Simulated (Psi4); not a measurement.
# C2H2F2 (vinylidene fluoride) at B3LYP/6-31G(d) (Cartesian functions)

What is the energy change on altering one bond length of C2H2F2 (vinylidene fluoride) at B3LYP/6-31G* (Cartesian functions)? 

The results are computed with Psi4 1.11.

2 further runs of the same task are left out: 2 set aside as unsound or not needed. Runs told in other sessions of the task aren't counted.

**Experimental background.**

NIST CCCBDB quotes, for the gas: dipole moment 1.38 D.

The results are compared with them further down.

## Step 1: Starting point

C2H2F2: 6 atoms, total charge 0, spin state singlet. As SMILES, `C=C(F)F`. Geometry: relaxed at PBE0-D4/def2-TZVP.

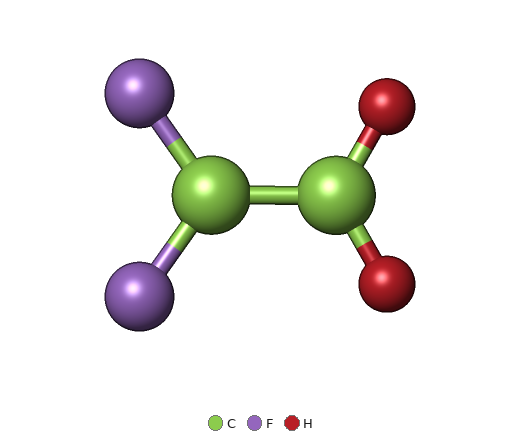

Viewed from a chosen angle; carbon green, fluorine purple, hydrogen red.

## Step 2: Energy and gradient at B3LYP/6-31G(d) (Cartesian functions)

File c2h2f2.in:

```
memory 1600 mb

molecule geom {
  0 1
  C     -0.115900     0.471000    -0.544400
  C      0.105000    -0.394600     0.420100
  F     -0.454900    -0.363600     1.607600
  F      0.919200    -1.422100     0.343000
  H      0.394200     0.360600    -1.488400
  H     -0.805600     1.284800    -0.384200
  symmetry c1
  no_reorient
  no_com
}

set basis 6-31G*
set reference rks
set puream false
set e_convergence 1e-09
set d_convergence 1e-08
set scf_type pk
set dft_radial_points 99
set dft_spherical_points 590

e, wfn = gradient('b3lyp', return_wfn=True)
oeprop(wfn, 'LOWDIN_CHARGES', 'QUADRUPOLE', 'WIBERG_LOWDIN_INDICES')
```

Launch:

```
$ psi4 -i c2h2f2.in -o c2h2f2.out -n 1
```

c2h2f2.out:

```text
[...]
  Running in c1 symmetry.
[...]
  Nuclear repulsion =  118.253191627133290
[...]
  Multiplicity = 1
[...]
  Nalpha       = 16
  Nbeta        = 16
[...]
    Number of basis functions: 64
[...]
   @RKS iter   1:  -276.87190142668231   -1.38695e-01   9.83872e-03 ADIIS/DIIS
[...]
   @RKS iter  10:  -277.05826536883956   -1.27329e-11   9.25466e-09 DIIS
[...]
    Orbital Energies [Eh]
    ---------------------
    Doubly Occupied:
       1A    -24.736302     2A    -24.736300     3A    -10.355190
       4A    -10.189668     5A     -1.290819     6A     -1.227817
       7A     -0.782427     8A     -0.638445     9A     -0.577686
      10A     -0.521270    11A     -0.521015    12A     -0.443467
      13A     -0.440709    14A     -0.429336    15A     -0.407577
      16A     -0.260862
[...]
  @RKS Final Energy:  -277.05826536883956
   => Energetics <=
    Nuclear Repulsion Energy =            118.2531916271332904
    One-Electron Energy =                -616.6369759393627419
    Two-Electron Energy =                 247.6159507064580509
    DFT Exchange-Correlation Energy =     -26.2904317630681241
    Empirical Dispersion Energy =           0.0000000000000000
    VV10 Nonlocal Energy =                  0.0000000000000000
    Total Energy =                       -277.0582653688395567
[...]
  -Total Gradient:
     Atom            X                  Y                   Z
    ------   -----------------  -----------------  -----------------
       1        0.001370453592    -0.005313303833     0.005899428036
       2        0.000301979301    -0.001184893233     0.001319013687
       3        0.006357336207    -0.001370873544    -0.011772022716
       4       -0.008593057344     0.010140524165     0.001994334626
       5       -0.000409039125    -0.000604752531     0.001917868521
       6        0.000970435008    -0.001659085541     0.000632778666
[...]
 Multipole Moments:
 ------------------------------------------------------------------------------------
     Multipole            Electronic (a.u.)      Nuclear  (a.u.)        Total (a.u.)
 ------------------------------------------------------------------------------------
 L = 1.  Multiply by 2.5417464519 to convert [e a0] to [Debye]
 Dipole X            :         -7.0586919            6.9955771           -0.0631148
 Dipole Y            :         26.6419765          -26.3947497            0.2472269
 Dipole Z            :        -28.5023472           28.2268391           -0.2755081
 Magnitude           :                                                    0.3755121
 L = 2.  Multiply by 1.3450342976 to convert [e a0^2] to [Debye ang]
 Quadrupole XX       :        -53.2566627           37.2029810          -16.0536817
 Quadrupole XY       :         41.7843997          -41.9426988           -0.1582991
[...]
```

Run time: 14 s. Hardware: 1 thread of Intel Xeon Platinum 8259CL at 2.50GHz (Skylake/Cascade Lake), shared host; peak memory 0.81 GiB.

## Step 3: The distorted shape

File c2h2f2.xyz:

```xyz
6
C2H2F2
C      0.052064     0.461700    -0.900636
C      0.272964    -0.403900     0.063864
F     -0.454900    -0.363600     1.607600
F      1.087164    -1.431400    -0.013236
H      0.562164     0.351300    -1.844636
H     -0.637636     1.275500    -0.740436
```

File c2h2f2.py:

```python
import psi4

psi4.set_memory(1600000000)
psi4.set_num_threads(1)
psi4.core.set_output_file('output.dat', False)

with open('c2h2f2.xyz') as f:
    atoms = ''.join(f.readlines()[2:])
molecule = psi4.geometry('0 1\n' + atoms + 'symmetry c1\nno_reorient\nno_com')

options = {'basis': '6-31G*', 'puream': False, 'e_convergence': 1e-09, 'd_convergence': 1e-08, 'scf_type': 'pk', 'dft_radial_points': 99, 'dft_spherical_points': 590}
psi4.set_options(options)

E, wfn = psi4.gradient("b3lyp", return_wfn=True)
psi4.oeprop(wfn, "MULLIKEN_CHARGES", "QUADRUPOLE", "DIPOLE", title="B3LYP")
print('gradient / Eh bohr^-1')
print(E.np.round(6))
print(f'energy = {wfn.energy():.10f} Eh')
for k, v in sorted(psi4.core.scalar_variables().items()):
    print(f'{k:45s} {v:18.10f}')
```

Launch:

```
$ python c2h2f2.py
```

output.dat (excerpt; [...] marks lines left out):

```text
[...]
  Running in c1 symmetry.
[...]
  Nuclear repulsion =  108.618786124135696
[...]
  Multiplicity = 1
[...]
  Nalpha       = 16
  Nbeta        = 16
[...]
    Number of basis functions: 64
[...]
   @RKS iter   1:  -276.81703204996398   -4.67383e-01   9.96694e-03 ADIIS/DIIS
[...]
   @RKS iter  12:  -277.00132996987043   -3.97904e-13   1.12762e-09 DIIS
[...]
  @RKS Final Energy:  -277.00132996987043
   => Energetics <=
    Nuclear Repulsion Energy =            108.6187861241356956
    One-Electron Energy =                -597.7790253183609366
    Two-Electron Energy =                 238.3326611040554326
    DFT Exchange-Correlation Energy =     -26.1737518797006068
    Empirical Dispersion Energy =           0.0000000000000000
    VV10 Nonlocal Energy =                  0.0000000000000000
    Total Energy =                       -277.0013299698704259
[...]
  -Total Gradient:
     Atom            X                  Y                   Z
    ------   -----------------  -----------------  -----------------
       1        0.012549820961    -0.007176849628    -0.015720254233
       2        0.024195395569     0.011733560113    -0.073271506611
       3       -0.046594307996     0.001696650052     0.100305500109
       4        0.010951381163    -0.005868864862    -0.014391027195
       5       -0.002185661231     0.001647166842     0.002069476075
       6        0.001081040068    -0.002028656323     0.001007925219
[...]
 Multipole Moments:
 ------------------------------------------------------------------------------------
     Multipole            Electronic (a.u.)      Nuclear  (a.u.)        Total (a.u.)
 ------------------------------------------------------------------------------------
 L = 1.  Multiply by 2.5417464519 to convert [e a0] to [Debye]
 Dipole X            :        -14.1162851           14.2959142            0.1796291
 Dipole Y            :         27.1174676          -26.7989621            0.3185055
 Dipole Z            :        -13.6761105           12.7435042           -0.9326063
 Magnitude           :                                                    1.0017319
 L = 2.  Multiply by 1.3450342976 to convert [e a0^2] to [Debye ang]
 Quadrupole XX       :        -64.8991779           48.8723942          -16.0267837
 Quadrupole XY       :         48.2485235          -48.7449419           -0.4964184
[...]
  Mulliken Charges: (a.u.)
   Center  Symbol    Alpha    Beta     Spin     Total
[...]
```

The script printed:

```text
gradient / Eh bohr^-1
[[ 0.01255  -0.007177 -0.01572 ]
 [ 0.024195  0.011734 -0.073272]
 [-0.046594  0.001697  0.100306]
 [ 0.010951 -0.005869 -0.014391]
 [-0.002186  0.001647  0.002069]
 [ 0.001081 -0.002029  0.001008]]
energy = -277.0013299699 Eh
CURRENT ENERGY                                   -277.0013299699
CURRENT REFERENCE ENERGY                         -277.0013299699
DD SOLVATION ENERGY                                 0.0000000000
DFT FUNCTIONAL TOTAL ENERGY                      -277.0013299699
DFT TOTAL ENERGY                                 -277.0013299699
DFT VV10 ENERGY                                     0.0000000000
DFT XC ENERGY                                     -26.1737518797
GRID ELECTRONS ALPHA                               16.0000000330
GRID ELECTRONS BETA                                16.0000000330
GRID ELECTRONS TOTAL                               32.0000000661
NUCLEAR REPULSION ENERGY                          108.6187861241
ONE-ELECTRON ENERGY                              -597.7790253184
PCM POLARIZATION ENERGY                             0.0000000000
PE ENERGY                                           0.0000000000
SCF ITERATION ENERGY                             -277.0013299699
SCF ITERATIONS                                     12.0000000000
SCF TOTAL ENERGY                                 -277.0013299699
TWO-ELECTRON ENERGY                               238.3326611041
XC GRID RADIAL POINTS                              99.0000000000
XC GRID SPHERICAL POINTS                          590.0000000000
XC GRID TOTAL POINTS                           333048.0000000000
```

Run time: 14 s. Hardware: 1 thread of Intel Xeon Platinum 8259CL at 2.50GHz (Skylake/Cascade Lake), shared host; peak memory 0.8 GiB.

## Step 4: Summary of results

At B3LYP/6-31G* (Cartesian functions):

```
                                                         quantity          value
                                        first shape: total energy  -277.05827 Eh
                                       first shape: dipole moment         0.95 D
                                         first shape: HOMO energy       -7.10 eV
                                         first shape: LUMO energy        0.89 eV
                                       first shape: HOMO–LUMO gap        7.99 eV
                            first shape: largest force on an atom     0.692 eV/Å
                                    distorted shape: total energy  -277.00133 Eh
                                   distorted shape: dipole moment         2.55 D
                                     distorted shape: HOMO energy       -7.92 eV
                                     distorted shape: LUMO energy       -1.12 eV
                                   distorted shape: HOMO–LUMO gap        6.80 eV
                        distorted shape: largest force on an atom     5.688 eV/Å
energy change with the C2–F3 bond stretched from 1.313 to 1.707 Å       1.549 eV
```

**Reading.** With the C2–F3 bond stretched from 1.313 to 1.707 Å the energy rises by 1.55 eV (36 kcal/mol). The first shape isn't relaxed at this level, so the change isn't measured from a minimum. The largest force (first shape) is 0.69 eV/Å: the shape isn't a stationary point for this species at this level. The measured dipole moment is 1.38 D (NIST CCCBDB); the computed value is 0.43 D (31 %) too low.
